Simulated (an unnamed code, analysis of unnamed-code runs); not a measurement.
# Migration in MgIn2S4 (Fd-3m): V_S hop (3.6 Å), charge +2, part 3 of 4

Wanted: path and barrier of a jump of S in MgIn2S4 (Fd-3m) at charge +2. The case: V_S hop (3.6 Å), in a cell of 112 host atoms with 1 S taken out.

unnamed code; plane-wave PAW DFT, PBEsol; nudged elastic band between two relaxed defect structures at fixed charge in a uniform background.

So far: Set-up; Relaxation of the start point, charge +2; Relaxation of the end point, charge +2.

### 4. Nudged elastic band, charge +2

3 movable images are laid between the ends on a pair-potential path, which keeps atoms from colliding in the first guess. Each image feels the true force across the path and a spring force along it. The highest image is set to climb to the top of the path.

This step: plane-wave PAW DFT, PBEsol; nudged elastic band between two relaxed defect structures at fixed charge in a uniform background.

Input file qp2_c112k1s.neb/input.yaml:

```yaml
crystal:
  lattice:
    - [0.0, 10.75817517, 10.75817517]
    - [10.75817517, 0.0, 10.75817517]
    - [10.75817517, 10.75817517, 0.0]
  atoms:
    - { symbol: Mg, position: [0.24465188, 0.2447104, 0.24471833] }
    - { symbol: Mg, position: [0.33164616, 0.33172377, 0.33171761] }
    - { symbol: In, position: [0.06180036, 0.06186458, 0.06196317] }
    - { symbol: In, position: [0.06066817, 0.06072154, 0.31160226] }
    - { symbol: In, position: [0.06064673, 0.31158565, 0.0606778] }
    - { symbol: In, position: [0.31152893, 0.06070511, 0.06067333] }
    - { symbol: S, position: [0.17643316, 0.4410963, 0.44109048] }
    - { symbol: S, position: [0.18072433, 0.18079156, 0.18074774] }
    - { symbol: S, position: [0.44175572, 0.18976297, 0.18977669] }
    - { symbol: S, position: [0.44100705, 0.44111785, 0.1765107] }
    - { symbol: S, position: [0.18970623, 0.44183614, 0.18979031] }
    - { symbol: S, position: [0.18968657, 0.18973453, 0.44182739] }
    - { symbol: S, position: [0.44105035, 0.17648839, 0.4410563] }
    - { symbol: Mg, position: [0.2509072, 0.25096446, 0.74773541] }
    - { symbol: Mg, position: [0.37460568, 0.37463599, 0.87472216] }
    - { symbol: In, position: [0.06411416, 0.06411682, 0.5602768] }
    - { symbol: In, position: [0.06330515, 0.06336432, 0.81200866] }
    - { symbol: In, position: [0.06207168, 0.31533966, 0.56174563] }
    - { symbol: In, position: [0.31526907, 0.06218328, 0.56174832] }
    - { symbol: S, position: [0.17613188, 0.44022563, 0.94229946] }
    - { symbol: S, position: [0.1848143, 0.18490715, 0.68208816] }
    - { symbol: S, position: [0.45112969, 0.18743365, 0.68124104] }
    - { symbol: S, position: [0.44104902, 0.44117146, 0.67088701] }
    - { symbol: S, position: [0.44175883, 0.44176359, 0.93842683] }
    - { symbol: S, position: [0.18737128, 0.45120409, 0.68124809] }
    - { symbol: S, position: [0.18334818, 0.18341261, 0.94646625] }
    - { symbol: S, position: [0.44018461, 0.17616525, 0.94226642] }
    - { symbol: Mg, position: [0.25091011, 0.74771784, 0.25098642] }
    - { symbol: Mg, position: [0.37460642, 0.87472546, 0.37462756] }
    - { symbol: In, position: [0.06407578, 0.56022058, 0.06422471] }
    - { symbol: In, position: [0.06211225, 0.56182528, 0.31533579] }
    - { symbol: In, position: [0.06326929, 0.81198112, 0.06333804] }
    - { symbol: In, position: [0.31529987, 0.56178435, 0.06210316] }
    - { symbol: S, position: [0.17615037, 0.94224916, 0.44022792] }
    - { symbol: S, position: [0.1848669, 0.68209472, 0.18486359] }
    - { symbol: S, position: [0.45112245, 0.68124324, 0.18746485] }
    - { symbol: S, position: [0.44016655, 0.94230855, 0.17615865] }
    - { symbol: S, position: [0.44170818, 0.93843118, 0.44180413] }
    - { symbol: S, position: [0.18337718, 0.94644903, 0.18344672] }
    - { symbol: S, position: [0.18734646, 0.68122601, 0.45119872] }
    - { symbol: S, position: [0.44106438, 0.67090063, 0.4411281] }
    - { symbol: Mg, position: [0.25114174, 0.75386716, 0.75387206] }
    - { symbol: Mg, position: [0.37419259, 0.87491692, 0.87489884] }
    - { symbol: In, position: [0.06101062, 0.56434172, 0.56441116] }
    - { symbol: In, position: [0.06036013, 0.56287847, 0.81559903] }
    - { symbol: In, position: [0.06030049, 0.81560599, 0.56279509] }
    - { symbol: In, position: [0.29987437, 0.57693989, 0.57687283] }
    - { symbol: S, position: [0.17652019, 0.94070461, 0.94076439] }
    - { symbol: S, position: [0.17682038, 0.69184989, 0.69175284] }
    - { symbol: S, position: [0.44865968, 0.68383802, 0.68381079] }
    - { symbol: S, position: [0.4426158, 0.94175127, 0.67682535] }
    - { symbol: S, position: [0.44170257, 0.94027328, 0.94033164] }
    - { symbol: S, position: [0.18469849, 0.9516648, 0.68116961] }
    - { symbol: S, position: [0.18468673, 0.68113828, 0.95165504] }
    - { symbol: S, position: [0.44263714, 0.67685729, 0.94166394] }
    - { symbol: Mg, position: [0.74766543, 0.25099691, 0.25098151] }
    - { symbol: Mg, position: [0.87464384, 0.374664, 0.37463696] }
    - { symbol: In, position: [0.56015579, 0.06421311, 0.06416381] }
    - { symbol: In, position: [0.56174546, 0.06210673, 0.31533747] }
    - { symbol: In, position: [0.561739, 0.31534003, 0.06218799] }
    - { symbol: In, position: [0.81191901, 0.0633546, 0.06332565] }
    - { symbol: S, position: [0.67083883, 0.44112815, 0.4411455] }
    - { symbol: S, position: [0.68206183, 0.18489577, 0.18491641] }
    - { symbol: S, position: [0.94639238, 0.18343691, 0.18344806] }
    - { symbol: S, position: [0.94220772, 0.44021184, 0.17618497] }
    - { symbol: S, position: [0.93837457, 0.4418094, 0.44174866] }
    - { symbol: S, position: [0.68115738, 0.45120398, 0.1874289] }
    - { symbol: S, position: [0.68116797, 0.1874864, 0.45117579] }
    - { symbol: S, position: [0.94222366, 0.17621246, 0.44022825] }
    - { symbol: Mg, position: [0.75379611, 0.25121137, 0.75385355] }
    - { symbol: Mg, position: [0.87483765, 0.37425957, 0.87490621] }
    - { symbol: In, position: [0.56432537, 0.06112995, 0.56432743] }
    - { symbol: In, position: [0.56281918, 0.06035467, 0.81558603] }
    - { symbol: In, position: [0.57682335, 0.29996182, 0.57692788] }
    - { symbol: In, position: [0.81552386, 0.06045574, 0.56279331] }
    - { symbol: S, position: [0.67678142, 0.44270742, 0.94172018] }
    - { symbol: S, position: [0.69175738, 0.17687582, 0.69178222] }
    - { symbol: S, position: [0.9516029, 0.18473304, 0.68116384] }
    - { symbol: S, position: [0.94161927, 0.44268323, 0.67683815] }
    - { symbol: S, position: [0.94026256, 0.44175956, 0.94027004] }
    - { symbol: S, position: [0.68377718, 0.44871973, 0.68378816] }
    - { symbol: S, position: [0.68107671, 0.18478728, 0.95163251] }
    - { symbol: S, position: [0.94065569, 0.17659254, 0.94073811] }
    - { symbol: Mg, position: [0.7537761, 0.75384278, 0.25124421] }
    - { symbol: Mg, position: [0.87481269, 0.87490945, 0.37427541] }
    - { symbol: In, position: [0.56426251, 0.56443423, 0.0610827] }
    - { symbol: In, position: [0.57687901, 0.5768761, 0.29995645] }
    - { symbol: In, position: [0.56278644, 0.815584, 0.060457] }
    - { symbol: In, position: [0.81552244, 0.56283716, 0.06038362] }
    - { symbol: S, position: [0.67677166, 0.94171766, 0.44269087] }
    - { symbol: S, position: [0.6917417, 0.69178529, 0.17690413] }
    - { symbol: S, position: [0.95156861, 0.68115984, 0.18477952] }
    - { symbol: S, position: [0.9406425, 0.94069601, 0.17660406] }
    - { symbol: S, position: [0.94023017, 0.94033942, 0.44170892] }
    - { symbol: S, position: [0.68111022, 0.95161921, 0.18473141] }
    - { symbol: S, position: [0.68371808, 0.6838607, 0.44873359] }
    - { symbol: S, position: [0.94165454, 0.67685913, 0.44269772] }
    - { symbol: Mg, position: [0.75013807, 0.75025122, 0.75021263] }
    - { symbol: Mg, position: [0.87550993, 0.87559512, 0.87561078] }
    - { symbol: In, position: [0.56334294, 0.563452, 0.56339608] }
    - { symbol: In, position: [0.56286333, 0.56284056, 0.81304475] }
    - { symbol: In, position: [0.56279504, 0.8130807, 0.56290495] }
    - { symbol: In, position: [0.81297935, 0.56292382, 0.56282531] }
    - { symbol: S, position: [0.6764237, 0.94249009, 0.94250028] }
    - { symbol: S, position: [0.68395681, 0.68403173, 0.6840215] }
    - { symbol: S, position: [0.94933504, 0.68489855, 0.68490567] }
    - { symbol: S, position: [0.94237815, 0.94245842, 0.67651213] }
    - { symbol: S, position: [0.94150288, 0.9415679, 0.94155065] }
    - { symbol: S, position: [0.68486485, 0.9494235, 0.68485863] }
    - { symbol: S, position: [0.68482168, 0.68493443, 0.94938687] }
    - { symbol: S, position: [0.94240142, 0.67651424, 0.94249158] }
total_charge: 2
basis:
  ecutwfc: 420
  xc_grid: 2
hamiltonian:
  xc: pbesol
kpoints:
  mp_grid: { grid: [1, 1, 1], shift: [0.25, 0.25, 0.25] }
scf:
  occupations: { method: fixed }
  max_iter: 100
output:
  forces: true
neb:
  images: 3
  f_tol: 0.04
  climbing: true
  initial_path: idpp
  max_iterations: 45
  order_check: false
  final_atoms:
    - { symbol: Mg, position: [0.26609819, 0.24501639, 0.24502276] }
    - { symbol: Mg, position: [0.37663013, 0.37478755, 0.37478721] }
[... 20 atom lines left out ...]
    - { symbol: S, position: [0.44690277, 0.44118848, 0.67149411] }
[... 12 atom lines left out ...]
    - { symbol: S, position: [0.43998383, 0.69165331, 0.17649267] }
[... 4 atom lines left out ...]
    - { symbol: S, position: [0.44690524, 0.67148974, 0.44118455] }
[... 5 atom lines left out ...]
    - { symbol: In, position: [0.30984102, 0.5636811, 0.56368021] }
[... 8 atom lines left out ...]
    - { symbol: Mg, position: [0.75061516, 0.25112937, 0.25113319] }
    - { symbol: Mg, position: [1.00647661, 0.3312163, 0.33120551] }
[... 4 atom lines left out ...]
    - { symbol: S, position: [0.44766506, 0.44117615, 0.44117672] }
[... 4 atom lines left out ...]
    - { symbol: S, position: [0.68037798, 0.45134095, 0.18759941] }
    - { symbol: S, position: [0.6803724, 0.18760733, 0.45134632] }
[... 5 atom lines left out ...]
    - { symbol: In, position: [0.54630398, 0.29989638, 0.57749982] }
[... 12 atom lines left out ...]
    - { symbol: In, position: [0.54631093, 0.57749052, 0.29989217] }
[... 12 atom lines left out ...]
    - { symbol: In, position: [0.54625281, 0.57703615, 0.57703422] }
[... 10 atom lines left out ...]
    - { symbol: S, position: [0.9391318, 0.67670694, 0.94190865] }
```

Launch:

```console
> dft run input.yaml --threads 32 --pin off --max-ram 84787MiB --backend cuda --events-out ev --progress --plain --runs-dir out --max-vram 78GiB
```

Numbers of over 12 decimals in the logs are rounded to 6 here.

Log:

```text
[...]
Warning: neb: disabling space-group detection — the band's intermediate images generally break the endpoint symmetry, so the full k-mesh is solved, and no spatial operation symmetrises the density, except that a semilocal band can use its path's symmetry [...]
[...]
parallel-image band execution: 3 concurrent image workers
NEB image 0
[...]
Crystal: 111 atoms, lattice volume = 2490.267 Å³
Basis set: ecut = 420 eV, 48767 PW (Γ), exchange–correlation on 216×216×216 points (8 copies of the dense FFT grid, shifted against one another)
Bands: 587, of which v1, the nominal top of the filled ones, is band 476 counted from 1 (475 counted from 0)
Symmetry: 1 space group operations
k-points: 1
[...]
SCF iter   1: F=—  HF=-263260.173379 eV  |F-HF|=—  |Δ(HF+E_count)|=         —  Δρ=4.69e-3  dr2=1.27e0  ethr=1.77e-3  ⟨swp⟩=5.0  Hψ=1660  notcnv=0  defer=107
[...]
SCF iter   2: F=—  HF=-263259.842309 eV  |F-HF|=—  |Δ(HF+E_count)|=   3.31e-1  Δρ=1.71e-3  dr2=1.26e-1  ethr=1.33e-4  ⟨swp⟩=2.0  Hψ=802  notcnv=0  defer=108
[...]
SCF iter   9: F=-263259.811874 eV  HF=-263259.811874 eV  |F-HF|=8.95e-8  |Δ(HF+E_count)|=   5.86e-7  Δρ=9.63e-7  dr2=5.97e-8  ethr=1.05e-11  ⟨swp⟩=3.0  Hψ=2197  notcnv=0
SCF 1 converged in 9 iterations: F = -263259.811874 eV  dr2 = 5.97e-8
[...]
NSCF: frozen V_eff on 1 k-points
NEB image 4
[...]
SCF 2 converged in 9 iterations: F = -263259.814991 eV  dr2 = 5.72e-8
[...]
NEB end point (image 0): max|allowed force component| = 1.997e-2 eV/Å (the criterion of neb.relax_end_points is 1.000e-2)
NEB end point (image 4): max|allowed force component| = 1.369e-2 eV/Å (the criterion of neb.relax_end_points is 1.000e-2)
NEB image 1
[...]
SCF 3 converged in 9 iterations: F = -263258.493341 eV  dr2 = 4.88e-8
NEB image 2
[...]
SCF 4 converged in 9 iterations: F = -263257.353238 eV  dr2 = 1.96e-8
[...]
SCF 6 converged in 9 iterations: F = -263258.869587 eV  dr2 = 5.16e-8
[...]
SCF 8 converged in 9 iterations: F = -263258.853954 eV  dr2 = 5.39e-8
[...]
SCF 10 converged in 8 iterations: F = -263257.941696 eV  dr2 = 6.07e-8
[...]
SCF 12 converged in 8 iterations: F = -263259.063063 eV  dr2 = 2.30e-8
[...]
SCF 14 converged in 8 iterations: F = -263259.058677 eV  dr2 = 2.17e-8
[...]
SCF 16 converged in 7 iterations: F = -263258.039260 eV  dr2 = 7.36e-8
[...]
SCF 18 converged in 8 iterations: F = -263259.090423 eV  dr2 = 2.67e-8
[...]
SCF 20 converged in 8 iterations: F = -263259.088843 eV  dr2 = 2.67e-8
[...]
SCF 22 converged in 9 iterations: F = -263258.259374 eV  dr2 = 2.29e-8
[...]
SCF 24 converged in 8 iterations: F = -263258.992563 eV  dr2 = 1.51e-8
[...]
SCF 26 converged in 8 iterations: F = -263258.999232 eV  dr2 = 1.61e-8
[...]
SCF 28 converged in 7 iterations: F = -263258.292252 eV  dr2 = 8.30e-8
[...]
SCF 30 converged in 8 iterations: F = -263258.998427 eV  dr2 = 1.26e-8
[...]
SCF 32 converged in 8 iterations: F = -263259.008965 eV  dr2 = 1.41e-8
[...]
SCF 34 converged in 7 iterations: F = -263258.293404 eV  dr2 = 3.22e-8
[...]
SCF converged after 7 iterations
[...]
- { symbol: S, position: [0.181786, 0.684739, 0.951806] }
    - { symbol: S, position: [0.440150, 0.678360, 0.938863] }
    - { symbol: Mg, position: [0.737375, 0.262839, 0.262842] }
    - { symbol: Mg, position: [0.932137, 0.354233, 0.354230] }
    - { symbol: In, position: [0.560437, 0.065720, 0.065710] }
    - { symbol: In, position: [0.564690, 0.063518, 0.313727] }
    - { symbol: In, position: [0.564710, 0.313706, 0.063516] }
    - { symbol: In, position: [0.811080, 0.065424, 0.065416] }
    - { symbol: S, position: [0.604424, 0.395148, 0.395056] }
    - { symbol: S, position: [0.682613, 0.187860, 0.187879] }
    - { symbol: S, position: [0.942018, 0.187879, 0.187899] }
    - { symbol: S, position: [0.938124, 0.446726, 0.171872] }
    - { symbol: S, position: [0.941965, 0.441496, 0.441526] }
    - { symbol: S, position: [0.692596, 0.458381, 0.156792] }
    - { symbol: S, position: [0.692588, 0.156799, 0.458389] }
    - { symbol: S, position: [0.938100, 0.171883, 0.446732] }
    - { symbol: Mg, position: [0.750000, 0.250292, 0.753165] }
    - { symbol: Mg, position: [0.875479, 0.375606, 0.873692] }
    - { symbol: In, position: [0.567448, 0.048526, 0.571132] }
    - { symbol: In, position: [0.560040, 0.060093, 0.819924] }
    - { symbol: In, position: [0.561405, 0.293411, 0.583940] }
    - { symbol: In, position: [0.813066, 0.048504, 0.571306] }
    - { symbol: S, position: [0.677872, 0.442759, 0.934425] }
    - { symbol: S, position: [0.686647, 0.178094, 0.689729] }
    - { symbol: S, position: [0.947827, 0.184743, 0.684403] }
    - { symbol: S, position: [0.941549, 0.442437, 0.675180] }
    - { symbol: S, position: [0.945198, 0.443000, 0.934189] }
    - { symbol: S, position: [0.681185, 0.449117, 0.677671] }
    - { symbol: S, position: [0.682939, 0.185326, 0.951058] }
    - { symbol: S, position: [0.939791, 0.178361, 0.942463] }
    - { symbol: Mg, position: [0.750041, 0.753182, 0.250297] }
    - { symbol: Mg, position: [0.875472, 0.873696, 0.375620] }
    - { symbol: In, position: [0.567440, 0.571119, 0.048537] }
    - { symbol: In, position: [0.561386, 0.584076, 0.293312] }
    - { symbol: In, position: [0.560072, 0.819854, 0.060099] }
    - { symbol: In, position: [0.813079, 0.571291, 0.048514] }
    - { symbol: S, position: [0.677866, 0.934419, 0.442765] }
    - { symbol: S, position: [0.686728, 0.689741, 0.178078] }
    - { symbol: S, position: [0.947871, 0.684420, 0.184735] }
    - { symbol: S, position: [0.939768, 0.942491, 0.178378] }
    - { symbol: S, position: [0.945205, 0.934184, 0.443008] }
    - { symbol: S, position: [0.682928, 0.951078, 0.185324] }
    - { symbol: S, position: [0.681192, 0.677669, 0.449109] }
    - { symbol: S, position: [0.941542, 0.675192, 0.442439] }
    - { symbol: Mg, position: [0.754736, 0.745511, 0.745505] }
    - { symbol: Mg, position: [0.873948, 0.876945, 0.876947] }
    - { symbol: In, position: [0.547257, 0.574247, 0.574252] }
    - { symbol: In, position: [0.562346, 0.560445, 0.812884] }
    - { symbol: In, position: [0.562344, 0.812878, 0.560431] }
    - { symbol: In, position: [0.811390, 0.562979, 0.562975] }
    - { symbol: S, position: [0.675418, 0.944497, 0.944550] }
    - { symbol: S, position: [0.682404, 0.682549, 0.682538] }
    - { symbol: S, position: [0.952912, 0.682591, 0.682580] }
    - { symbol: S, position: [0.942978, 0.938932, 0.678356] }
    - { symbol: S, position: [0.939359, 0.943221, 0.943166] }
    - { symbol: S, position: [0.681588, 0.940535, 0.696351] }
    - { symbol: S, position: [0.681614, 0.696312, 0.940523] }
    - { symbol: S, position: [0.942984, 0.678354, 0.938948] }
```

It took 33 s on 1 × NVIDIA GB200 with 32 threads of Arm Neoverse V2, shared host; peak memory 3.9 GiB; 2.3 min of CPU time.

Images along the path:

| image | path (Å) | energy (eV) | S62: x, y, z (Å) |
| --- | --- | --- | --- |
| 0 | 0.000 | 0.0000 | 9.492, 11.963, 11.963 |
| 1 | 1.386 | 0.8217 | 8.979, 11.539, 11.539 |
| 2 | 2.773 | 1.5185 | 8.501, 10.753, 10.754 |
| 3 | 4.151 | 0.8083 | 8.971, 9.971, 9.971 |
| 4 | 5.529 | -0.0031 | 9.493, 9.562, 9.562 |

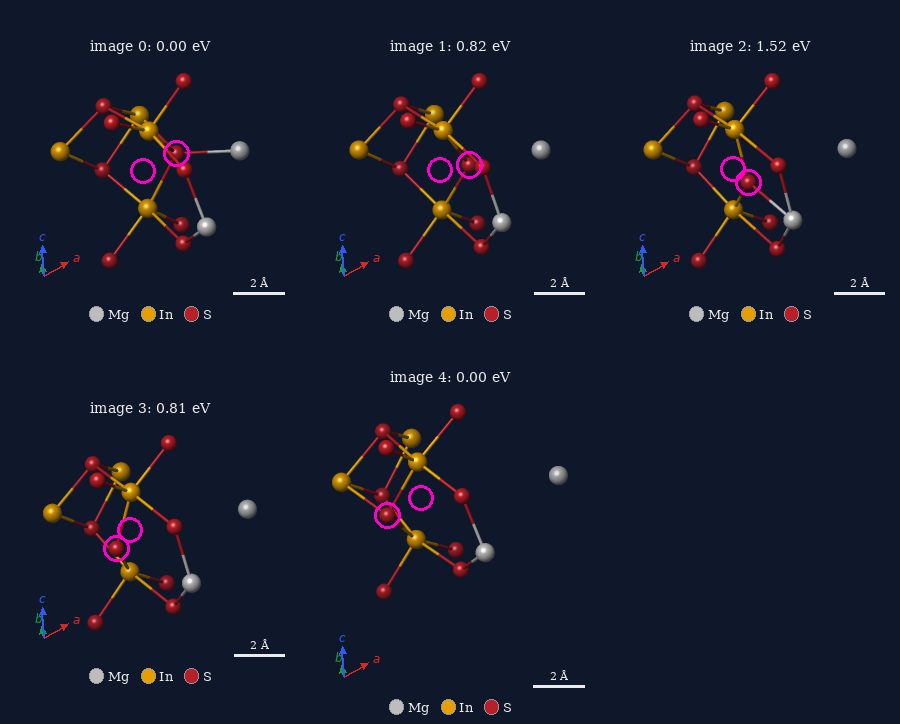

Images along the path; S62 is ringed. A ring with no atom in it marks the middle of the ideal hop. Bonds to atoms that aren't drawn are left out.

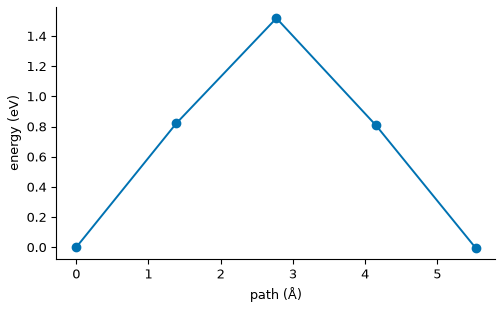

Energy along the path.

Numbers from this step:

```yaml
free_energy: -263258.2934 eV
barrier_forward: 1.518 eV
barrier_backward: 1.522 eV
end_less_start: -0.003117 eV
hop_length: 3.395 Å
```

Track of the atom that was set to move:

| image | x (Å) | y (Å) | z (Å) | nearest neighbour | distance (Å) |
| --- | --- | --- | --- | --- | --- |
| 0 | 9.492 | 11.96 | 11.96 | Mg | 2.532 |
| 1 | 8.979 | 11.54 | 11.54 | In | 2.453 |
| 2 | 8.501 | 10.75 | 10.75 | In | 2.401 |
| 3 | 8.971 | 9.971 | 9.971 | In | 2.456 |
| 4 | 9.493 | 9.562 | 9.562 | Mg | 2.532 |

The band met its tolerance of 0.04 eV/Å after 11 iterations, with image 2 on top (the start counts as 0). S62, which moves farthest between the ends, has 1 Mg at 2.53 Å and 3 In at 2.57 to 2.64 Å nearest at the start and 2 In at 2.40 Å at the top.

[end of part 3 of 4]

[Logs are printed without paths, hosts, clocks, repeated set-up lines and the standing remarks that a program may print on its own settings, such as how far it seeks lower states.]

[Hosts, paths, dates, database ids (printed as entryN), source tags and the programs' standing remarks are cut or masked in the printed files.]
